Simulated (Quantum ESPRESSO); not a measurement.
# PtSe2 (Sudovikovite): phonons by level of theory, part 3 of 4

Aim: how far do the phonons of PtSe2 (Sudovikovite) hang on the functional and the potentials?

Quantum ESPRESSO 7.5; DFT LDA, scalar-relativistic, plane waves, GBRV ultrasoft pseudopotentials.

So far. Step 5 (Linear response at Γ): The acoustic modes at Γ come out as far as 6.2 cm⁻¹ from zero, where they should vanish, a small numerical error. Step 6 (Modes with the sum rule): The rule moves no optical mode by more than 0.1 cm⁻¹.

The database entry behind the starting cell has ideal inner coordinates that were not refined, so it need not match the best structure at ambient conditions.

## 9. Zone-centre response, PBE, GBRV ultrasoft

Level of this step: DFT PBE, scalar-relativistic, plane waves, GBRV ultrasoft pseudopotentials (Quantum ESPRESSO).

It starts from a fresh copy of the ground state of step 8.

File ph.in:

```
phonons
&INPUTPH
  prefix       = 'x'
  outdir       = './tmp'
  fildyn       = 'g.dyn'
  tr2_ph       = 1.0d-18
  alpha_mix(1) = 0.4
  nmix_ph      = 8
/
0.000000000000 0.000000000000 0.000000000000
```

Command:

```console
OMP_NUM_THREADS=1 mpirun -n 8 ph.x -nk 8 -in ph.in > ph.out
```

The log of the run:

```text
[banners, grids, parts of the stress and lines that vanish by symmetry left out]
[banner, memory and clock lines left out]
Program PHONON v.7.5

[...]
Exchange-correlation= PBE
                           (   1   4   3   4   0   0   0)
[...]
kinetic-energy cut-off    =      40.0000  Ry
     charge density cut-off    =     240.0000  Ry
     convergence threshold     =      1.0E-18
[...]
Exchange-correlation= PBE
                           (   1   4   3   4   0   0   0)
[...]
q = (   0.0000000   0.0000000   0.0000000 )
     13 Sym.Ops. (with q -> -q+G )
     G cutoff =  307.1254  (  30361 G-vectors)     FFT grid: ( 36, 36, 60)
     G cutoff =  204.7503  (  16503 G-vectors)  smooth grid: ( 30, 30, 45)
     number of k points=   131  Marzari-Vanderbilt smearing, width (Ry)=  0.0200
[...]
Mode symmetry, D_3d (-3m)  point group:
[...]
Representation #   1 mode #   1
[...]
End of self-consistent calculation
[...]
Convergence has been achieved
     Representation #   6 modes #   8   9
[...]
End of self-consistent calculation
     Convergence has been achieved
[...]
q = (    0.000000000   0.000000000   0.000000000 )
[...]
freq (    1) =       0.064422 [THz] =       2.148873 [cm-1]
     freq (    2) =       0.064422 [THz] =       2.148873 [cm-1]
     freq (    3) =       0.075821 [THz] =       2.529113 [cm-1]
     freq (    4) =       5.081719 [THz] =     169.507908 [cm-1]
     freq (    5) =       5.081719 [THz] =     169.507908 [cm-1]
     freq (    6) =       5.856092 [THz] =     195.338210 [cm-1]
     freq (    7) =       6.307683 [THz] =     210.401663 [cm-1]
     freq (    8) =       6.307683 [THz] =     210.401663 [cm-1]
     freq (    9) =       6.629044 [THz] =     221.121103 [cm-1]
[...]
Mode symmetry, D_3d (-3m)  point group:
     freq (   1-   2) =          2.1  [cm-1]   --> E_u  L_3'       I
     freq (   3-   3) =          2.5  [cm-1]   --> A_2u L_2'       I
     freq (   4-   5) =        169.5  [cm-1]   --> E_g  L_3        R
     freq (   6-   6) =        195.3  [cm-1]   --> A_1g L_1        R
     freq (   7-   8) =        210.4  [cm-1]   --> E_u  L_3'       I
     freq (   9-   9) =        221.1  [cm-1]   --> A_2u L_2'       I
```

The job ended after 6.4 min (8 MPI ranks of Arm Neoverse V2, shared host).

Read from the output:

```
largest acoustic frequency at the zone centre before the sum rule : 2.53 cm⁻¹
highest optical zone-centre mode (no LO-TO term)                  : 221.1 cm⁻¹
lowest optical zone-centre mode                                   : 169.5 cm⁻¹
```

The acoustic modes at Γ come out as far as 2.5 cm⁻¹ from zero, where they should vanish, a small numerical error.

## 10. Zone-centre analysis, PBE, GBRV ultrasoft

File dynmat.in:

```
&INPUT
  fildyn = 'g.dyn'
  asr    = 'crystal'
  fileig = 'dynmat.eig'
/
```

Command:

```console
dynmat.x -in dynmat.in > dynmat.out
```

The log of the run:

```text
[banners, grids, parts of the stress and lines that vanish by symmetry left out]
[banner, memory and clock lines left out]
Program DYNMAT v.7.5

     Reading Dynamical Matrix from file g.dyn
     ...Force constants read
     ...epsilon and Z* not read (not found on file)
     Acoustic Sum Rule: || Z*(ASR) - Z*(orig)|| =    0.000000E+00
     Acoustic Sum Rule: ||dyn(ASR) - dyn(orig)||=    1.027123E-04
     A direction for q was not specified:TO-LO splitting will be absent

     Polarizability (A^3 units)
     multiply by 1.000000 for Clausius-Mossotti correction
         0.000000    0.000000    0.000000
         0.000000    0.000000    0.000000
         0.000000    0.000000    0.000000

     IR activities are in (D/A)^2/amu units

# mode   [cm-1]    [THz]      IR
    1     -0.00   -0.0000    0.0000
    2      0.00    0.0000    0.0000
[...]
8    210.39    6.3074    0.0000
    9    221.12    6.6289    0.0000

[end of the log left out, with the tail of the file of modes that dynmat.x writes under the same name]
```

The job ended after 0.47 s (1 thread).

Unit eigenvectors of the mass-weighted matrix after the sum rule; no LO-TO term. Modes at Γ, with each element's share of the kinetic energy:

```csv
mode,frequency (cm⁻¹),symmetry,Pt %,Se %
1,0.0,acoustic,55,45
2,0.0,acoustic,55,45
3,0.0,acoustic,55,45
4,169.5,Eg,0,100
5,169.5,Eg,0,100
6,195.3,A1g,0,100
7,210.4,Eu,45,55
8,210.4,Eu,45,55
9,221.1,A2u,45,55
```

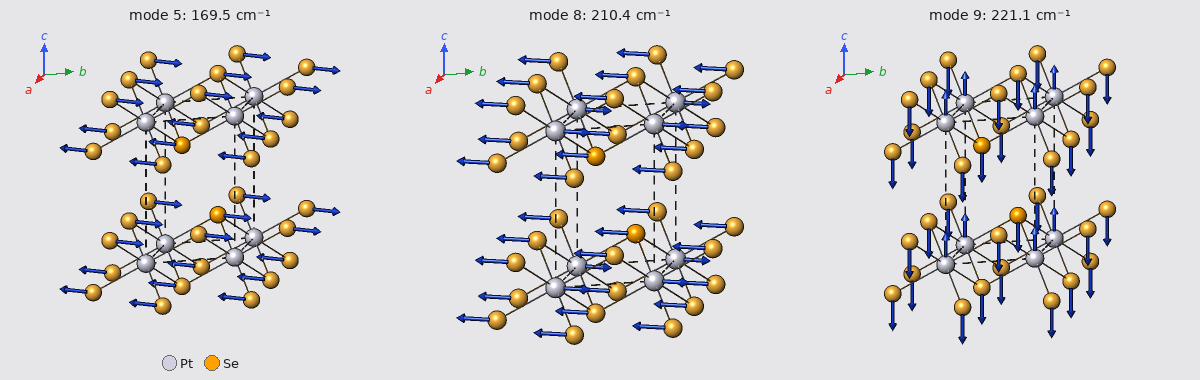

Displacement patterns of modes 5, 8 and 9 at Γ; arrows are exaggerated. Some periodic images of atoms are drawn too.

With PBE and GBRV ultrasoft the highest optical mode lies at 221 cm⁻¹, +0.4 % from the first level, in a cell 23.9 % larger.

## 11. Check by a frozen phonon, PBE, GBRV ultrasoft

The atoms are moved along one mode, by 0.015 Å at most in any Cartesian component, and the restoring forces give its frequency without the response code: a check of the response kernel of this functional.

File frozen.in:

```
&CONTROL
  calculation = 'scf'
  prefix      = 'x'
  outdir      = './tmp'
  pseudo_dir  = './pseudo'
  tprnfor     = .true.
/
&SYSTEM
  ibrav       = 4
  celldm(1)   = 7.10774968
  celldm(3)   = 1.5487538
  nat         = 3
  ntyp        = 2
  ecutwfc     = 40.0
  ecutrho     = 240.0
  occupations = 'smearing'
  smearing    = 'mv'
  degauss     = 0.02
/
&ELECTRONS
  conv_thr         = 1.0d-11
  mixing_beta      = 0.7
  electron_maxstep = 100
/
ATOMIC_SPECIES
 Pt    195.0840  Pt.upf
 Se     78.9710  Se.upf
ATOMIC_POSITIONS crystal
 Pt     0.000000000   0.000000000   0.002084992
 Se     0.333333333   0.666666667   0.220470661
 Se     0.666666667   0.333333333   0.774379358
K_POINTS automatic
 12 12 8 0 0 0
```

Command:

```console
OMP_NUM_THREADS=1 mpirun -n 8 pw.x -nk 8 -in frozen.in > frozen.out
```

The log of the run:

```text
[banner, memory and clock lines left out]
Program PWSCF v.7.5

     G-vector sticks info

     bravais-lattice index     =            4
     lattice parameter (alat)  =       7.1077  a.u.
     unit-cell volume          =     481.6254 (a.u.)^3
     number of atoms/cell      =            3
     number of atomic types    =            2
     number of electrons       =        28.00
     number of Kohn-Sham states=           18
     kinetic-energy cutoff     =      40.0000  Ry
     charge density cutoff     =     240.0000  Ry
     scf convergence threshold =      1.0E-11
     mixing beta               =       0.7000
     number of iterations used =            8  plain     mixing
     Exchange-correlation= SLA  PW   PBE  PBE
                           (   1   4   3   4   0   0   0)

     celldm(1)=   7.107750  celldm(2)=   0.000000  celldm(3)=   1.548754
     celldm(4)=   0.000000  celldm(5)=   0.000000  celldm(6)=   0.000000

     crystal axes: (cart. coord. in units of alat)
               a(1) = (   1.000000   0.000000   0.000000 )
               a(2) = (  -0.500000   0.866025   0.000000 )
               a(3) = (   0.000000   0.000000   1.548754 )

     reciprocal axes: (cart. coord. in units 2 pi/alat)
               b(1) = (  1.000000  0.577350 -0.000000 )
               b(2) = (  0.000000  1.154701  0.000000 )
               b(3) = (  0.000000 -0.000000  0.645680 )

     PseudoPot. # 1 for Pt read from file:
     ./pseudo/Pt.upf
     Pseudo is Ultrasoft + core correction, Zval = 16.0
     Using radial grid of  985 points,  6 beta functions with:
                l(1) =   0
                l(2) =   0
                l(3) =   1
                l(4) =   1
                l(5) =   2
                l(6) =   2
     Q(r) pseudized with  8 coefficients,  rinner =    1.300   1.300   1.300
                                                       1.300   1.300

     PseudoPot. # 2 for Se read from file:
     ./pseudo/Se.upf
     Pseudo is Ultrasoft + core correction, Zval =  6.0
     Using radial grid of  877 points,  6 beta functions with:
                l(1) =   0
                l(2) =   0
                l(3) =   1
                l(4) =   1
                l(5) =   2
                l(6) =   2
     Q(r) pseudized with  8 coefficients,  rinner =    1.300   1.300   1.300
                                                       1.300   1.300

     atomic species   valence    mass     pseudopotential
     Pt               16.00   195.08400     Pt( 1.00)
     Se                6.00    78.97100     Se( 1.00)

      6 Sym. Ops. (no inversion) found

   Cartesian axes

     site n.     atom                  positions (alat units)
         1        Pt     tau(   1) = (   0.0000000   0.0000000   0.0032291  )
         2        Se     tau(   2) = (  -0.0000000   0.5773503   0.3414548  )
         3        Se     tau(   3) = (   0.5000000   0.2886751   1.1993230  )

     number of k points=   131  Marzari-Vanderbilt smearing, width (Ry)=  0.0200

     Number of k-points >= 100: set verbosity='high' to print them.

     Dense  grid:    30361 G-vectors     FFT dimensions: (  36,  36,  60)

     Smooth grid:    16503 G-vectors     FFT dimensions: (  30,  30,  45)

     Initial potential from superposition of free atoms

     starting charge      27.4998, renormalised to      28.0000

     negative rho (up, down):  1.850E-01 0.000E+00
     Starting wfcs are   20 randomized atomic wfcs

     per-process dynamical memory:    35.6 Mb

     Self-consistent Calculation

     iteration #  1     ecut=    40.00 Ry     beta= 0.70
     Davidson diagonalization with overlap
     ethr =  1.00E-02,  avg # of iterations =  3.5

     negative rho (up, down):  1.653E-01 0.000E+00

     WARNING: integrated charge=    28.00207152, expected=    28.00000000

     total energy              =    -296.69739360 Ry
     estimated scf accuracy    <       2.06622641 Ry

     iteration #  2     ecut=    40.00 Ry     beta= 0.70
     Davidson diagonalization with overlap
     ethr =  7.38E-03,  avg # of iterations =  2.0

     negative rho (up, down):  1.720E-01 0.000E+00

     WARNING: integrated charge=    28.00155156, expected=    28.00000000

     total energy              =    -297.17818131 Ry
     estimated scf accuracy    <       6.44903300 Ry

     iteration #  3     ecut=    40.00 Ry     beta= 0.70
     Davidson diagonalization with overlap
     ethr =  7.38E-03,  avg # of iterations =  2.0

     negative rho (up, down):  1.724E-01 0.000E+00

     WARNING: integrated charge=    28.00091488, expected=    28.00000000

     total energy              =    -297.96636609 Ry
     estimated scf accuracy    <       0.11505874 Ry

     iteration #  4     ecut=    40.00 Ry     beta= 0.70
     Davidson diagonalization with overlap
     ethr =  4.11E-04,  avg # of iterations =  2.0

     negative rho (up, down):  1.724E-01 0.000E+00

     WARNING: integrated charge=    28.00055535, expected=    28.00000000

     total energy              =    -297.98098636 Ry
     estimated scf accuracy    <       0.01630561 Ry

     iteration #  5     ecut=    40.00 Ry     beta= 0.70
     Davidson diagonalization with overlap
     ethr =  5.82E-05,  avg # of iterations =  3.2

     negative rho (up, down):  1.723E-01 0.000E+00

     WARNING: integrated charge=    28.00007704, expected=    28.00000000

     total energy              =    -297.98474084 Ry
     estimated scf accuracy    <       0.00634229 Ry

     iteration #  6     ecut=    40.00 Ry     beta= 0.70
     Davidson diagonalization with overlap
     ethr =  2.27E-05,  avg # of iterations =  2.2

     negative rho (up, down):  1.723E-01 0.000E+00

     WARNING: integrated charge=    28.00002664, expected=    28.00000000

     total energy              =    -297.98539849 Ry
     estimated scf accuracy    <       0.00101483 Ry

     iteration #  7     ecut=    40.00 Ry     beta= 0.70
     Davidson diagonalization with overlap
     ethr =  3.62E-06,  avg # of iterations =  3.6

     negative rho (up, down):  1.724E-01 0.000E+00

     WARNING: integrated charge=    28.00000648, expected=    28.00000000

     total energy              =    -297.98562827 Ry
     estimated scf accuracy    <       0.00004522 Ry

     iteration #  8     ecut=    40.00 Ry     beta= 0.70
     Davidson diagonalization with overlap
     ethr =  1.62E-07,  avg # of iterations =  4.7

     negative rho (up, down):  1.724E-01 0.000E+00

     total energy              =    -297.98565322 Ry
     estimated scf accuracy    <       0.00000130 Ry

     iteration #  9     ecut=    40.00 Ry     beta= 0.70
     Davidson diagonalization with overlap
     ethr =  4.65E-09,  avg # of iterations =  5.1

     negative rho (up, down):  1.724E-01 0.000E+00

     total energy              =    -297.98565437 Ry
     estimated scf accuracy    <       0.00000011 Ry

     iteration # 10     ecut=    40.00 Ry     beta= 0.70
     Davidson diagonalization with overlap
     ethr =  3.95E-10,  avg # of iterations =  2.9

     negative rho (up, down):  1.724E-01 0.000E+00

     total energy              =    -297.98565441 Ry
     estimated scf accuracy    <          8.7E-10 Ry

     iteration # 11     ecut=    40.00 Ry     beta= 0.70
     Davidson diagonalization with overlap
     ethr =  3.10E-12,  avg # of iterations =  8.4

     negative rho (up, down):  1.724E-01 0.000E+00

     total energy              =    -297.98565441 Ry
     estimated scf accuracy    <          1.5E-09 Ry

     iteration # 12     ecut=    40.00 Ry     beta= 0.70
     Davidson diagonalization with overlap
     ethr =  3.10E-12,  avg # of iterations =  2.0

     negative rho (up, down):  1.724E-01 0.000E+00

     End of self-consistent calculation

     Number of k-points >= 100: set verbosity='high' to print the bands.

     the Fermi energy is     8.4358 ev

!    total energy              =    -297.98565441 Ry
     estimated scf accuracy    <          1.8E-12 Ry
     smearing contrib. (-TS)   =       0.00094615 Ry
     internal energy E=F+TS    =    -297.98660056 Ry

     The total energy is F=E-TS. E is the sum of the following terms:
     one-electron contribution =    -123.83479631 Ry
     hartree contribution      =      74.96730705 Ry
     xc contribution           =    -116.22886108 Ry
     ewald contribution        =    -132.89025022 Ry

     convergence has been achieved in  12 iterations

     negative rho (up, down):  1.724E-01 0.000E+00

     Forces acting on atoms (cartesian axes, Ry/au):

     atom    1 type  1   force =     0.00000000    0.00000000   -0.01656683
     atom    2 type  2   force =     0.00000000    0.00000000    0.00851022
     atom    3 type  2   force =     0.00000000    0.00000000    0.00805662

     Total force =     0.020293     Total SCF correction =     0.000009

     XML data file, charge density, pseudopotentials, collected wavefunctions
```

It took 14 s on 8 MPI ranks; 1.9 min of CPU time.

Numbers from this step:

```
frequency from the forces      : 221.1 cm⁻¹
frequency from linear response : 221.1 cm⁻¹
```

The forces give 221.1 cm⁻¹ against 221.1 cm⁻¹ from linear response after the sum rule.

## 12. A frozen mode, PBE, GBRV ultrasoft

The atoms are moved along one mode, by 0.015 Å at most in any Cartesian component, and the restoring forces give its frequency without the response code: a check of the response kernel of this functional.

frozen.in, as its differences from that of step 11:

```diff
@@ -28,5 +28,5 @@
 ATOMIC_POSITIONS crystal
- Pt     0.000000000   0.000000000   0.002084992
- Se     0.333333333   0.666666667   0.220470661
- Se     0.666666667   0.333333333   0.774379358
+ Pt     0.000000000   0.000000000   0.000000000
+ Se     0.336698683   0.665421313   0.223045652
+ Se     0.663301317   0.334578687   0.776954348
 K_POINTS automatic
```

The log of the run:

```text
[banners, grids, parts of the stress and lines that vanish by symmetry left out]
[banner, memory and clock lines left out]
Program PWSCF v.7.5

[...]
kinetic-energy cutoff     =      40.0000  Ry
     charge density cutoff     =     240.0000  Ry
     scf convergence threshold =      1.0E-11
[...]
Exchange-correlation= SLA  PW   PBE  PBE
                           (   1   4   3   4   0   0   0)
[...]
2 Sym. Ops., with inversion, found
[...]
number of k points=   580  Marzari-Vanderbilt smearing, width (Ry)=  0.0200
[...]
c_bands:  1 eigenvalues not converged
[...]
End of self-consistent calculation
[...]
the Fermi energy is     8.4320 ev
!    total energy              =    -297.98593237 Ry
[...]
convergence has been achieved in  12 iterations
[...]
atom    1 type  1   force =     0.00000000    0.00000000    0.00000000
     atom    2 type  2   force =    -0.00482905    0.00124996    0.00014014
     atom    3 type  2   force =     0.00482905   -0.00124996   -0.00014014
     Total force =     0.007057     Total SCF correction =     0.000000

     XML data file, charge density, pseudopotentials, collected wavefunctions
```

Run time: 61 s. Hardware: 8 MPI ranks; 8.1 min of CPU time.

Read from the output:

```yaml
frequency_from_the_forces: 168.6 cm⁻¹
frequency_from_linear_response: 169.5 cm⁻¹
```

The forces give 168.6 cm⁻¹ against 169.5 cm⁻¹ from linear response after the sum rule.

## 13. Relaxation, PBEsol, GBRV ultrasoft

The potential files change with the level, under the same file names as before.

This step: DFT PBEsol, scalar-relativistic, plane waves, GBRV ultrasoft pseudopotentials (Quantum ESPRESSO 7.5).

File relax.in:

```
&CONTROL
  calculation   = 'vc-relax'
  prefix        = 'x'
  outdir        = './tmp'
  pseudo_dir    = './pseudo'
  tprnfor       = .true.
  tstress       = .true.
  forc_conv_thr = 2.0d-05
  etot_conv_thr = 1.0d-07
  nstep         = 40
/
&SYSTEM
  ibrav       = 4
  celldm(1)   = 7.0688748
  celldm(3)   = 1.27023437
  nat         = 3
  ntyp        = 2
  ecutwfc     = 48
  ecutrho     = 288.0
  occupations = 'smearing'
  smearing    = 'mv'
  degauss     = 0.02
/
&ELECTRONS
  conv_thr         = 1.0d-11
  mixing_beta      = 0.7
  electron_maxstep = 100
/
&IONS
/
&CELL
  press_conv_thr = 0.2
/
ATOMIC_SPECIES
 Pt    195.0840  Pt.upf
 Se     78.9710  Se.upf
ATOMIC_POSITIONS crystal
 Pt     0.000000000   0.000000000   0.000000000
 Se     0.333333333   0.666666667   0.265205920
 Se     0.666666667   0.333333333   0.734794080
K_POINTS automatic
 12 12 8 0 0 0
```

Command:

```console
OMP_NUM_THREADS=1 mpirun -n 8 pw.x -nk 8 -in relax.in > relax.out
```

The log of the run:

```text
[banners, grids, parts of the stress and lines that vanish by symmetry left out]
[banner, memory and clock lines left out]
Program PWSCF v.7.5

[...]
kinetic-energy cutoff     =      48.0000  Ry
     charge density cutoff     =     288.0000  Ry
     scf convergence threshold =      1.0E-11
[...]
energy convergence thresh.=      1.0E-07
     force convergence thresh. =      2.0E-05
     press convergence thresh. =      2.0E-01
     Exchange-correlation= SLA  PW   PSX  PSC
                           (   1   4  10   8   0   0   0)
[...]
12 Sym. Ops., with inversion, found
[...]
number of k points=   131  Marzari-Vanderbilt smearing, width (Ry)=  0.0200
[...]
End of self-consistent calculation
[...]
the Fermi energy is    11.9360 ev
!    total energy              =    -297.25157424 Ry
[...]
press convergence thresh. =      2.0E-01
     Exchange-correlation= SLA  PW   PSX  PSC
                           (   1   4  10   8   0   0   0)
[...]
12 Sym. Ops., with inversion, found
[...]
number of k points=   131  Marzari-Vanderbilt smearing, width (Ry)=  0.0200
[...]
c_bands:  1 eigenvalues not converged
[...]
End of self-consistent calculation
[...]
the Fermi energy is    11.4108 ev
!    total energy              =    -297.25238744 Ry
[...]
convergence has been achieved in  13 iterations
[...]
atom    1 type  1   force =    -0.00000000   -0.00000000   -0.00000000
     atom    2 type  2   force =     0.00000000    0.00000000   -0.00000517
     atom    3 type  2   force =    -0.00000000   -0.00000000    0.00000517
     Total force =     0.000007     Total SCF correction =     0.000000
[...]
total   stress  (Ry/bohr**3)                   (kbar)     P=        0.23
[...]
XML data file, charge density, pseudopotentials, collected wavefunctions
```

The job ended after 2 min (8 MPI ranks).

The steps of the relaxation:

```csv
step,energy less that of the first step (eV),largest force (eV/Å),pressure (GPa),volume (Å³)
1,0.0000,0.1189,2.58,57.58
2,-0.0075,0.0526,0.53,58.34
3,-0.0081,0.0768,0.11,58.56
4,-0.0087,0.0764,-0.16,58.77
5,-0.0094,0.0504,-0.29,59.01
6,-0.0099,0.0050,-0.20,59.20
7,-0.0101,0.0162,-0.05,59.22
8,-0.0102,0.0240,0.07,59.21
9,-0.0102,0.0187,0.11,59.21
10,-0.0103,0.0068,0.07,59.24
11,-0.0103,0.0007,0.01,59.26
12,-0.0103,0.0001,0.00,59.26
13,-0.0111,0.0001,0.02,59.26
```

```csv
"conventional cell, symmetrised",before,after,change
a (Å),3.741,3.760,+0.5 %
b (Å),3.741,3.760,+0.5 %
c (Å),4.752,4.842,+1.9 %
volume (Å³/atom),19.19,19.75,+2.9 %
```

The atoms that moved most (Å, as changes of fractional coordinates times the final cell):

| atom | dx | dy | dz | length |
| --- | --- | --- | --- | --- |
| Se2 | 0.000 | 0.000 | -0.018 | 0.018 |
| Se3 | 0.000 | 0.000 | 0.018 | 0.018 |

The relaxed structure:

```
CELL_PARAMETERS angstrom
3.75952 0.00000 0.00000
-1.87976 3.25584 0.00000
0.00000 0.00000 4.84170
ATOMIC_POSITIONS crystal
Pt 0.00000 0.00000 0.00000
Se 0.33333 0.66667 0.26158
Se 0.66667 0.33333 0.73842
```

This step gave:

```
volume per atom : 19.75 Å³
pressure        : 0.02333 GPa
```

The volume changes by +2.9 % from the cell with which this run began.

[end of part 3 of 4]

[Host names and launcher messages were left out of these logs when they were recorded.]

[Logs are printed without paths, hosts, clocks, repeated set-up lines and the standing remarks that a program may print on its own settings, such as how far it seeks lower states.]

[Hosts, paths, dates, database ids (printed as entryN), source tags and the programs' standing remarks are cut or masked in the printed files.]
